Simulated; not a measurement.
# Nb_Si (0) in a 108-atom cell of SiC (P6_3mc)

Aim: the structure, spin and electronic states of Nb_Si in SiC (P6_3mc) with charge 0. The model is a cell of 108 host atoms with 1 Si taken out and 1 Nb put in.

Main program and level: unnamed code; plane-wave PAW DFT, r2SCAN; relaxation and single points of a defect supercell.

## Step 1: The structure

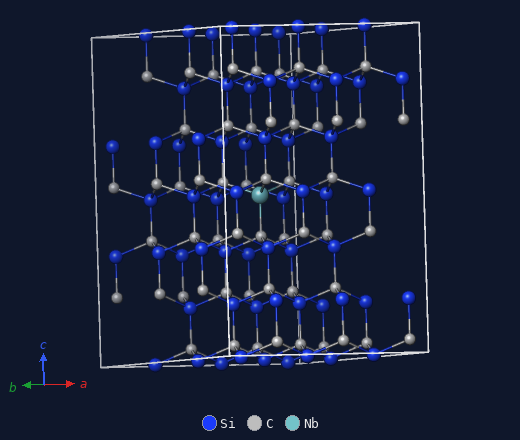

Start, viewed from a free direction; silicon blue, carbon light grey, niobium teal. Some periodic images of atoms are drawn too.

The cell holds 108 atoms: 53 Si, 54 C and 1 Nb. Cell: a = 9.236 Å, b = 9.236 Å, c = 15.108 Å, α = 90.0°, β = 90.0°, γ = 120.0°. It derives from SiC (space group P6_3mc). Nearest the centre at fractional (0.667, 0.667, 0.500): Nb101 at 0.00 Å, C71 at 1.89 Å, C107 at 1.89 Å, C59 at 1.89 Å, C104 at 1.89 Å, Si77 at 3.08 Å, Si53 at 3.08 Å, Si5 at 3.08 Å.

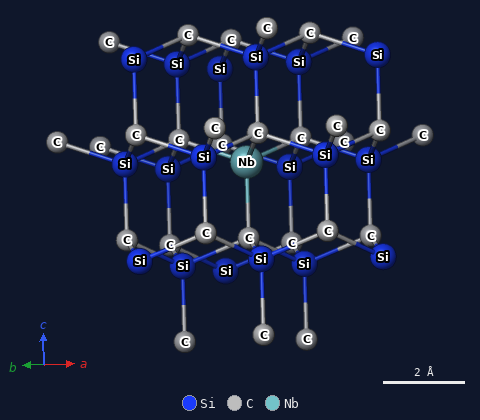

The atoms within 5 Å of the centre.

Screening for the image-charge correction: ε∞ = (7.09, 7.09, 7.35), ε0 = (10.43, 10.43, 10.95), computed on the host (DFPT, PBEsol, on the r2SCAN cell), and a cell off the functional's own equilibrium shifts the ionic part.

The cell's shortest repeat is 9.2 Å.

The total moment is held at 1 μB.

## Step 2: Relaxing the atoms, r2SCAN

Each atom starts 0.05 Å or so off its site in a random direction: a symmetric start keeps its symmetry, and would miss off-centre moves and Jahn–Teller distortions. Forces are taken at one point at (¼, ¼, ¼). The electron count is odd, so at least one spin is unpaired; this run locks the moment at 1 μB.

q0_M1.relax/input.yaml reads:

```yaml
crystal:
  lattice:
    - [9.23599493, 0.0, 0.0]
    - [-4.61799746, 7.99860624, 0.0]
    - [0.0, 0.0, 15.1078644]
  atoms:
    - { symbol: Si, position: [0.11111111, 0.22222222, 0.8329854] }
    - { symbol: Si, position: [0.22222222, 0.11111111, 0.3329854] }
[... 2 atom lines left out ...]
    - { symbol: Si, position: [0.0, 0.0, 0.49972248] }
[... 2 atom lines left out ...]
    - { symbol: C, position: [0.0, 0.0, 0.37436694] }
[... 2 atom lines left out ...]
    - { symbol: C, position: [0.22222222, 0.11111111, 0.54152848] }
[... 2 atom lines left out ...]
    - { symbol: Si, position: [0.22222222, 0.44444444, 0.3329854] }
    - { symbol: Si, position: [0.22222222, 0.44444444, 0.66650102] }
[... 7 atom lines left out ...]
    - { symbol: C, position: [0.22222222, 0.44444444, 0.54152848] }
[... 5 atom lines left out ...]
    - { symbol: Si, position: [0.0, 0.66666667, 0.49972248] }
[... 2 atom lines left out ...]
    - { symbol: C, position: [0.0, 0.66666667, 0.37436694] }
    - { symbol: C, position: [0.11111111, 0.88888889, 0.70799668] }
[... 1 atom line left out ...]
    - { symbol: C, position: [0.22222222, 0.77777778, 0.54152848] }
[... 5 atom lines left out ...]
    - { symbol: Si, position: [0.33333333, 0.0, 0.49972248] }
[... 3 atom lines left out ...]
    - { symbol: C, position: [0.44444444, 0.22222222, 0.70799668] }
[... 1 atom line left out ...]
    - { symbol: C, position: [0.55555556, 0.11111111, 0.54152848] }
[... 2 atom lines left out ...]
    - { symbol: Si, position: [0.55555556, 0.44444444, 0.3329854] }
    - { symbol: Si, position: [0.55555556, 0.44444444, 0.66650102] }
[... 1 atom line left out ...]
    - { symbol: Si, position: [0.33333333, 0.33333333, 0.49972248] }
[... 2 atom lines left out ...]
    - { symbol: C, position: [0.33333333, 0.33333333, 0.37436694] }
    - { symbol: C, position: [0.44444444, 0.55555556, 0.70799668] }
    - { symbol: C, position: [0.55555556, 0.44444444, 0.20799668] }
    - { symbol: C, position: [0.55555556, 0.44444444, 0.54152848] }
[... 2 atom lines left out ...]
    - { symbol: Si, position: [0.55555556, 0.77777778, 0.3329854] }
    - { symbol: Si, position: [0.55555556, 0.77777778, 0.66650102] }
[... 1 atom line left out ...]
    - { symbol: Si, position: [0.33333333, 0.66666667, 0.49972248] }
[... 2 atom lines left out ...]
    - { symbol: C, position: [0.33333333, 0.66666667, 0.37436694] }
    - { symbol: C, position: [0.44444444, 0.88888889, 0.70799668] }
    - { symbol: C, position: [0.55555556, 0.77777778, 0.20799668] }
    - { symbol: C, position: [0.55555556, 0.77777778, 0.54152848] }
[... 2 atom lines left out ...]
    - { symbol: Si, position: [0.88888889, 0.11111111, 0.3329854] }
    - { symbol: Si, position: [0.88888889, 0.11111111, 0.66650102] }
[... 1 atom line left out ...]
    - { symbol: Si, position: [0.66666667, 0.0, 0.49972248] }
[... 2 atom lines left out ...]
    - { symbol: C, position: [0.66666667, 0.0, 0.37436694] }
[... 2 atom lines left out ...]
    - { symbol: C, position: [0.88888889, 0.11111111, 0.54152848] }
[... 2 atom lines left out ...]
    - { symbol: Si, position: [0.88888889, 0.44444444, 0.3329854] }
    - { symbol: Si, position: [0.88888889, 0.44444444, 0.66650102] }
[... 1 atom line left out ...]
    - { symbol: Si, position: [0.66666667, 0.33333333, 0.49972248] }
[... 2 atom lines left out ...]
    - { symbol: C, position: [0.66666667, 0.33333333, 0.37436694] }
    - { symbol: C, position: [0.77777778, 0.55555556, 0.70799668] }
[... 1 atom line left out ...]
    - { symbol: C, position: [0.88888889, 0.44444444, 0.54152848] }
[... 2 atom lines left out ...]
    - { symbol: Si, position: [0.88888889, 0.77777778, 0.3329854] }
    - { symbol: Si, position: [0.88888889, 0.77777778, 0.66650102] }
[... 1 atom line left out ...]
    - { symbol: Nb, position: [0.66666667, 0.66666667, 0.49972248] }
[... 2 atom lines left out ...]
    - { symbol: C, position: [0.66666667, 0.66666667, 0.37436694] }
    - { symbol: C, position: [0.77777778, 0.88888889, 0.70799668] }
    - { symbol: C, position: [0.88888889, 0.77777778, 0.20799668] }
    - { symbol: C, position: [0.88888889, 0.77777778, 0.54152848] }
    - { symbol: C, position: [0.77777778, 0.88888889, 0.04152848] }
  host:
    repeats: [3, 3, 1]
    atoms:
      - { symbol: Si, position: [0.33333333, 0.66666667, 0.8329854] }
      - { symbol: Si, position: [0.66666667, 0.33333333, 0.3329854] }
      # ... 10 more atoms of the perfect host
basis:
  ecutwfc: 500
  xc_grid: 2
hamiltonian:
  xc: r2scan
  pseudopotentials: { kind: paw, paw: { folder: soft_1 } }
kpoints:
  mp_grid: { grid: [1, 1, 1], shift: [0.25, 0.25, 0.25] }
magnetization:
  spin_polarized: true
  initial_magnetization: 1
  spin_locking: { lock_magnetization: hard }
scf:
  occupations: { method: fixed }
  max_iter: 100
output:
  forces: true
  charged_corrections:
    epsilon: [7.09, 7.09, 7.35]
    static_epsilon: [10.43, 10.43, 10.95]
    defect_position: [0.666667, 0.666667, 0.499722]
relax:
  f_tol: 0.02
  max_steps: 80
  random_displacement: { amplitude: 0.05, seed: 8703 }
checkpoint:
  write: "../q0_M1.relax.run"
  compress: false
  write_wavefunctions: true
  write_every: 100000
```

On the command line:

```console
$ dft run input.yaml --threads 4 --pin off --max-ram 15073MiB --backend cpu --events-out ev --progress --plain --runs-dir out
```

Numbers of over 12 decimals in the logs are rounded to 6 here.

What it wrote:

```text
[... repeated set-up lines and file paths are left out, and long positions are rounded to six places ...]
Warning: This run holds its total moment fixed (magnetization.spin_locking.lock_magnetization: hard) and mixes its density by anderson or broyden (scf.mixing.algorithm, typed or taken by auto). [...]
Engine: dft, aarch64-unknown-linux-gnu
Pseudopotentials: kind: paw
Pseudopotential: Si, paw, valence charge 4, recommended cutoff 500 eV (meta_gga), soft_1/Si.paw
Pseudopotential: C, paw, valence charge 4, recommended cutoff 500 eV (meta_gga), soft_1/C.paw
Pseudopotential: Nb, paw, valence charge 13, recommended cutoff 500 eV (meta_gga), soft_1/Nb.paw
Functional definition: r2SCAN
  parameter k0 = 0.174
  parameter k1 = 0.065
  parameter a1 = 4.9479
  exchange = r2scan_x(k0 = k0, k1 = k1, a1 = a1)
  correlation = r2scan_c
Crystal: 108 atoms, lattice volume = 1116.095 Å³
Basis set: ecut = 500 eV, 28399 PW (Γ), exchange–correlation on 144×144×240 points (8 copies of the dense FFT grid, shifted against one another)
Bands: 329, of which v1, the nominal top of the filled ones, is band 221 counted from 1 (220 counted from 0)
Symmetry: 1 space group operations
k-points: 1
Non-local potential: Si, projectors of the file, l = 0: 2, l = 1: 2, l = 2: 1
Non-local potential: C, projectors of the file, l = 0: 2, l = 1: 2, l = 2: 1
Non-local potential: Nb, projectors of the file, l = 0: 3, l = 1: 2, l = 2: 2, l = 3: 1
PAW form: soft (Blöchl's): semilocal exchange-correlation on the pseudo side does not see the compensation charge
PAW frozen core: Si, regenerated for the run's functional (the file was generated under x = pbe(κ = 0.804, μ = 0.219515), c = pbe(β = 0.066725))
PAW frozen core: C, regenerated for the run's functional (the file was generated under x = pbe(κ = 0.804, μ = 0.219515), c = pbe(β = 0.066725))
PAW frozen core: Nb, regenerated for the run's functional (the file was generated under x = pbe(κ = 0.804, μ = 0.219515), c = pbe(β = 0.066725))
PAW one-centre angular grid: Si, 302 points (default); XC on 160 Gauss nodes
PAW one-centre angular grid: C, 302 points (default); XC on 219 of its mesh's 2255 points in the sphere
PAW one-centre angular grid: Nb, 590 points (default); XC on 160 Gauss nodes
Initial density: superposition of atomic densities (chi_scale 0.1, normalization cell, long waves kept (reshape's long-wave potential 0.44 eV rms))
Starting moments: Σ|m| = 1 μB on 108 of 108 sites
Initial wavefunctions: pseudopotential atomic-orbital guess
Functional: x = r2scan, c = r2scan; τ floored in thin density (d = 2e-4 eV/Å³)
SCF iter   1: F=—  HF=-52127.284364 eV  |F-HF|=—  |Δ(HF+E_count)|=         —  Δρ=7.28e-2 (↑7.26e-2 ↓7.28e-2)  dr2=2.98e2  dr2_τ=7.66e0  dr2_m=1.74e-1  M=1.000 μB ∫|m|=1.016 μB  β_m=1.20  ethr=3.10e-3  ⟨swp⟩=5.0  Hψ=2232  notcnv=0  defer=210
preconditioner: auto → Resta (q_TF=auto, 2.337 Å⁻¹)  ε∞=3.9  [insulator: Δε(μ)=0.174 eV  Ē_g=13.591 eV  n_scr=244 (ndim 8)  ℏωp=23.1 eV  f_vac=0.000  ε∞_Penn≈3.9]
spin=Collinear: Resta preconditioning applied to the charge; magnetization (m = ρ↑ − ρ↓) channel mixes plain (no charge-response kernel on spin).
SCF iter   2: F=—  HF=-52068.773985 eV  |F-HF|=—  |Δ(HF+E_count)|=    5.85e1  Δρ=4.23e-2 (↑4.22e-2 ↓4.23e-2)  dr2=9.87e1  dr2_τ=4.02e-1  dr2_m=2.63e-3  M=1.000 μB ∫|m|=1.117 μB  β_m=1.20  ethr=3.10e-3  ⟨swp⟩=3.0  Hψ=1130  notcnv=0  defer=210  κ⁻¹=1.0e0(r=1)
SCF iter   3: F=—  HF=-52050.150450 eV  |F-HF|=—  |Δ(HF+E_count)|=    1.86e1  Δρ=1.59e-2 (↑1.59e-2 ↓1.59e-2)  dr2=7.89e0  dr2_τ=4.27e-2  dr2_m=9.09e-3  M=1.000 μB ∫|m|=1.178 μB  β_m=1.20  ethr=3.10e-3  ⟨swp⟩=4.0  Hψ=1590  notcnv=0  defer=210  κ⁻¹=6.5e-2(r=2)
SCF iter   4: F=—  HF=-52051.014105 eV  |F-HF|=—  |Δ(HF+E_count)|=   8.64e-1  Δρ=1.08e-2 (↑1.08e-2 ↓1.07e-2)  dr2=3.03e0  dr2_τ=1.64e-2  dr2_m=5.08e-3  M=1.000 μB ∫|m|=1.177 μB  β_m=1.20  ethr=1.79e-3  ⟨swp⟩=3.0  Hψ=893  notcnv=0  defer=213  κ⁻¹=3.3e-3(r=3)
SCF iter   5: F=—  HF=-52051.429659 eV  |F-HF|=—  |Δ(HF+E_count)|=   4.16e-1  Δρ=3.29e-3 (↑3.29e-3 ↓2.26e-3)  dr2=3.92e-1  dr2_τ=1.10e-2  dr2_m=4.03e-2  M=1.000 μB ∫|m|=1.200 μB  β_m=1.20  ethr=6.87e-4  ⟨swp⟩=4.0  Hψ=1256  notcnv=0  defer=208  κ⁻¹=1.6e-3(r=4)
SCF iter   6: F=—  HF=-52051.497811 eV  |F-HF|=—  |Δ(HF+E_count)|=   6.82e-2  Δρ=2.44e-3 (↑2.44e-3 ↓1.09e-3)  dr2=2.84e-1  dr2_τ=3.27e-3  dr2_m=1.59e-2  M=1.000 μB ∫|m|=1.187 μB  β_m=1.20  ethr=8.89e-5  ⟨swp⟩=3.0  Hψ=1012  notcnv=0  defer=213  κ⁻¹=2.3e-4(r=5)
SCF iter   7: F=—  HF=-52051.495396 eV  |F-HF|=—  |Δ(HF+E_count)|=   2.41e-3  Δρ=1.10e-3 (↑1.10e-3 ↓6.66e-4)  dr2=5.27e-2  dr2_τ=3.08e-4  dr2_m=1.88e-3  M=1.000 μB ∫|m|=1.176 μB  β_m=1.20  ethr=6.44e-5  ⟨swp⟩=3.5  Hψ=905  notcnv=0  defer=213  κ⁻¹=5.4e-5(r=6)
SCF iter   8: F=—  HF=-52051.493927 eV  |F-HF|=—  |Δ(HF+E_count)|=   1.47e-3  Δρ=4.70e-4 (↑4.57e-4 ↓4.70e-4)  dr2=5.37e-3  dr2_τ=4.22e-5  dr2_m=5.90e-5  M=1.000 μB ∫|m|=1.174 μB  β_m=1.20  ethr=1.19e-5  ⟨swp⟩=4.0  Hψ=908  notcnv=0  defer=213  κ⁻¹=1.2e-5(r=7)
SCF iter   9: F=—  HF=-52051.495292 eV  |F-HF|=—  |Δ(HF+E_count)|=   1.36e-3  Δρ=2.69e-4 (↑2.69e-4 ↓2.05e-4)  dr2=3.74e-3  dr2_τ=3.00e-5  dr2_m=8.02e-5  M=1.000 μB ∫|m|=1.173 μB  β_m=1.20  ethr=1.22e-6  ⟨swp⟩=2.0  Hψ=1102  notcnv=0  defer=213  κ⁻¹=3.4e-6(r=8)
[...]
relax step   5: F+E_penalty+E_count = -52057.03297252 eV  Δ(F+E_penalty+E_count) = -1.472e-2 eV  max|allowed force component| = 4.210e-2 eV/Å  Δτ_max = 0.0157 Å  (12 SCF iters, accepted)
relax step   6: F+E_penalty+E_count = -52057.03316090 eV  Δ(F+E_penalty+E_count) = -1.884e-4 eV  max|allowed force component| = 2.417e-2 eV/Å  Δτ_max = 0.0024 Å  (8 SCF iters, accepted)
relax step   7: F+E_penalty+E_count = -52057.03152324 eV  Δ(F+E_penalty+E_count) = +1.638e-3 eV  max|allowed force component| = 1.157e-1 eV/Å  Δτ_max = 0.0081 Å  (8 SCF iters, rejected (line search))
[...]
relax step   8: F+E_penalty+E_count = -52057.03321348 eV  Δ(F+E_penalty+E_count) = -5.258e-5 eV  max|allowed force component| = 3.941e-3 eV/Å  Δτ_max = 0.0025 Å  (8 SCF iters, accepted)
NSCF: frozen V_eff on 1 k-points
the band table was solved once a step of the walk had ended and its energy, with any forces and stress, was formed, with the checks that follow a solve (3385 applications of the Hamiltonian). They found nothing against the state; [...]
iter 1 solved again at ethr=5.39e-12 eV; its pass at ethr=3.10e-3 eV (dr2=2.38e-8 eV) is discarded
SCF iter   1: F=—  HF=-52057.033213 eV  |F-HF|=—  |Δ(HF+E_count)|=         —  Δρ=9.16e-7 (↑8.55e-7 ↓9.16e-7)  dr2=2.38e-8  dr2_τ=1.54e-10  dr2_m=1.99e-10  M=1.000 μB ∫|m|=1.169 μB  β_m=1.20  ethr=5.39e-12  ⟨swp⟩=1.0  Hψ=1830  notcnv=0
SCF iter   2: F=-52057.033213 eV  HF=-52057.033213 eV  |F-HF|=7.73e-9  |Δ(HF+E_count)|=   6.37e-9  Δρ=6.56e-7 (↑6.11e-7 ↓6.56e-7)  dr2=1.17e-8  dr2_τ=8.17e-11  dr2_m=4.29e-11  M=1.000 μB ∫|m|=1.169 μB  ethr=5.39e-12  ⟨swp⟩=2.5  Hψ=1108  notcnv=0
SCF 9 converged in 2 iterations: F = -52057.033213 eV  dr2 = 1.17e-8
NSCF: frozen V_eff on 1 k-points
the band table was solved once a step of the walk had ended and its energy, with any forces and stress, was formed, with the checks that follow a solve (2114 applications of the Hamiltonian). They found nothing against the state; [...]
SCF converged after 2 iterations
Stability not checked: this state was not tested for a lower state beside it, because the mixer in use, unlike msr1, does not test its closes by its own steps (another_mixer; see scf.mixing.algorithm and scf.lower_state_search)
Magnetization: 1.0000 μB (221.0000 up, 220.0000 down)
Absolute magnetization: 1.1719 μB (∫|ρ↑−ρ↓|, with the PAW one-centre terms)
Spin contamination: 0.0057 ħ² per cell (⟨S²⟩ above its minimum at these occupations)
Per-site moments (μB) at R_I (Å): [(2.061630523605634e-5, 0.776084), (0.000226433, 0.775463), (0.00110409, 0.776359), [... 105 left out ...]
Free energy (F): -52057.033213 eV
Harris-Foulkes:  -52057.033213 eV  (|F-HF|=7.73e-9)
Internal energy: -52057.033213 eV  (E = F + TS)
E sigma→0 (E₀):  -52057.033213 eV
Fermi energy:    11.536017 (↑ 11.536017, ↓ 9.260395) eV
--- Per-component energies (eV) ---
  E_band       = 1243.871787
  E_kinetic    = 7557.940146
  E_local      = -6392.866863  (includes V_loc(G=0)·N_el)
  E_nonlocal   = 2456.272177
  E_hartree    = 2239.710754
  E_xc         = -5589.574909
  E_vxc        = -6539.816124  (∫ρ·V_xc dr)
  E_paw        = -36057.156310  (= ΣΔE_a)
  E_vpaw       = -625.117777  (= ΣTr[D̂ρ^β])
  E_aug_tail   = 0.000809  (compensation charges beyond the density's cutoff)
  E_vtau       = 308.037780  (kinetic-family band-sum trace: ∫τ·v_τ [+ j·A + Jᵃ·Aᵃ] dr)
  E_ewald      = -16265.777843
  E_core_change = -5.581174  (= ΣΔE_core)
  E_smearing   = -0.000000  (= −TS)
  E_closure    = 0.000000  (closes the sum)
  Σ components = -52057.033213   (vs F -52057.033213, Δ=0.00e0)
--- Forces (eV/Å), atoms counted from 1 ---
  atom   1  Si     0.00040023    -0.00051664    -0.00125523
  atom   2  Si     0.00038888    -0.00059690     0.00002805
  [... 2 atoms left out ...]
  atom   5  Si     0.00184308    -0.00032999     0.00187204
  [... 47 atoms left out ...]
  atom  53  Si     0.00102965     0.00033447     0.00130372
  [... 5 atoms left out ...]
  atom  59  C     -0.00238733     0.00241017    -0.00109324
  [... 5 atoms left out ...]
  atom  65  Si     0.00059377     0.00028183     0.00093183
  [... 5 atoms left out ...]
  atom  71  C     -0.00180507     0.00119174    -0.00027239
  [... 5 atoms left out ...]
  atom  77  Si    -0.00043955    -0.00041090     0.00029678
  [... 11 atoms left out ...]
  atom  89  Si     0.00209541    -0.00108307    -0.00006887
  [... 11 atoms left out ...]
  atom 101  Nb     0.00396057    -0.00135507    -0.00289588
  [... 2 atoms left out ...]
  atom 104  C     -0.00125618    -0.00191506    -0.00177864
  [... 2 atoms left out ...]
  atom 107  C     -0.00076310     0.00184583     0.00190768
  [... 1 atom left out ...]
  max |Σ_I F_I| component: 7.15e-2 eV/Å
--- Band table (eV) ---
  k-point 0 ↑: bands = ["-45.9556", "-21.6006", "-21.5966", "-21.5378", [... 321 left out ...] "18.2532", "18.2799", "18.3196", "18.3423"]
  k-point 0 ↓: bands = ["-45.4507", "-21.4140", "-20.8066", "-20.7385", [... 321 left out ...] "18.2623", "18.2869", "18.3259", "18.3540"]
--- Relaxed structure (8 steps of the walk, 6 accepted, 0 SCFs on fresh bases) ---
  F+E_penalty+E_count = -52057.03321348 eV   max|allowed force component| = 3.941e-3 eV/Å
  atoms:
    - { symbol: Si, position: [0.111612, 0.221467, 0.833091] }
    - { symbol: Si, position: [0.221611, 0.111355, 0.332892] }
    [... 2 atoms left out ...]
    - { symbol: Si, position: [0.002106, 0.000856, 0.500485] }
    [... 47 atoms left out ...]
    - { symbol: Si, position: [0.332267, 0.330982, 0.500510] }
    [... 5 atoms left out ...]
    - { symbol: C, position: [0.550432, 0.428424, 0.546582] }
    [... 5 atoms left out ...]
    - { symbol: Si, position: [0.330055, 0.667488, 0.499937] }
    [... 5 atoms left out ...]
    - { symbol: C, position: [0.546269, 0.787087, 0.544726] }
    [... 5 atoms left out ...]
    - { symbol: Si, position: [0.665674, 0.003163, 0.499924] }
    [... 11 atoms left out ...]
    - { symbol: Si, position: [0.666383, 0.330926, 0.499963] }
    [... 11 atoms left out ...]
    - { symbol: Nb, position: [0.665545, 0.667501, 0.496570] }
    [... 2 atoms left out ...]
    - { symbol: C, position: [0.664370, 0.668447, 0.361233] }
    [... 2 atoms left out ...]
    - { symbol: C, position: [0.904665, 0.782758, 0.546586] }
    [... 1 atom left out ...]
```

It took 11 min on 4 threads of Arm Neoverse V1, shared host; peak memory 5.4 GiB; 45 min of CPU time.

The steps of the relaxation:

| step | energy less that of the first step (eV) | largest force component (eV/Å) |
| --- | --- | --- |
| 1 | 0.0000 | 6.1943 |
| 2 | -4.4896 | 1.6194 |
| 3 | -5.5228 | 0.2005 |
| 4 | -5.5225 | 0.3411 |
| 5 | -5.5375 | 0.0421 |
| 6 | -5.5377 | 0.0242 |
| 7 | -5.5361 | 0.1157 |
| 8 | -5.5378 | 0.0039 |

Relaxation steps 4, 7 were tried and not accepted.

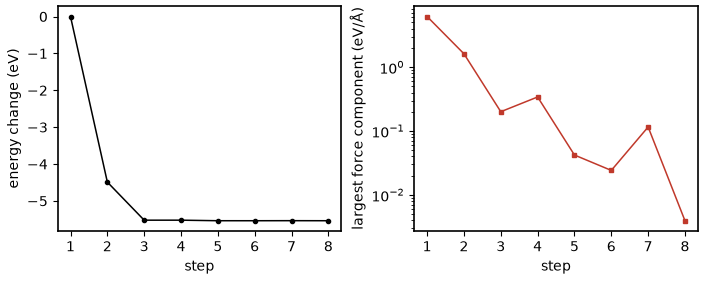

Energy and largest force along the relaxation.

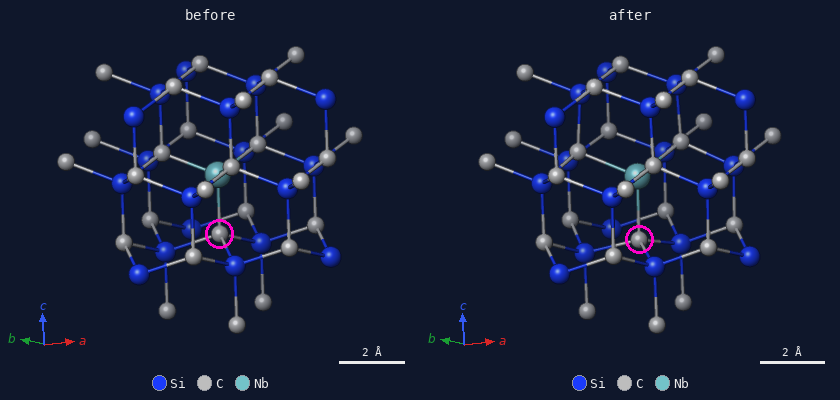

Before and after: the atoms that start within 5 Å of the centre. C104, which moves most, is ringed if it is among them.

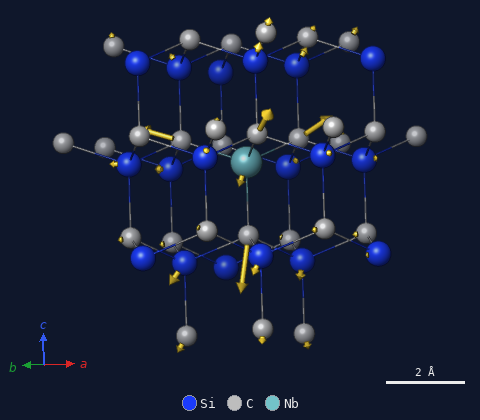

Displacements in the relaxation from the typed sites near the centre, exaggerated, the mean shift taken out; the longest in the cell stands for 0.20 Å.

The atoms that moved most (Å, from the sites as typed, ahead of the random displacement, the mean shift of all atoms taken out):

| atom | dx | dy | dz | length |
| --- | --- | --- | --- | --- |
| C104 | -0.030 | 0.016 | -0.200 | 0.203 |
| C71 | -0.130 | 0.076 | 0.047 | 0.158 |
| C59 | 0.026 | -0.126 | 0.075 | 0.149 |
| C107 | 0.122 | 0.042 | 0.075 | 0.149 |
| Si62 | -0.038 | 0.021 | -0.055 | 0.070 |
| Nb101 | -0.015 | 0.009 | -0.049 | 0.052 |
| Si50 | -0.019 | -0.008 | -0.042 | 0.046 |
| Si98 | -0.003 | 0.019 | -0.041 | 0.046 |

The largest force component ends at 0.0039 eV/Å, within the tolerance of 0.02 eV/Å. The energy fell by 5.54 eV, counted from the randomly displaced start.

Neighbours of Nb101 at the end:

| atom | distance (Å) |
| --- | --- |
| C71 | 2.044 |
| C104 | 2.045 |
| C59 | 2.057 |
| C107 | 2.057 |
| Si98 | 3.086 |
| Si50 | 3.087 |
| Si53 | 3.094 |
| Si5 | 3.094 |
| Si65 | 3.099 |
| Si77 | 3.100 |
| Si62 | 3.103 |
| Si29 | 3.113 |
| Si89 | 3.113 |
| Si63 | 3.141 |

(Continued in part 2 of 2.)

[Logs are printed without paths, hosts, clocks, repeated set-up lines and the standing remarks that a program may print on its own settings, such as how far it seeks lower states.]

[Hosts, paths, dates, database ids (printed as entryN), source tags and the programs' standing remarks are cut or masked in the printed files.]

[A defect's name tells the site on which it was built; relaxed atoms can leave that site.]

[For some hosts the program warned that the k-mesh of the response run may be too coarse for force constants and the static dielectric constant; such warnings are not shown here.]
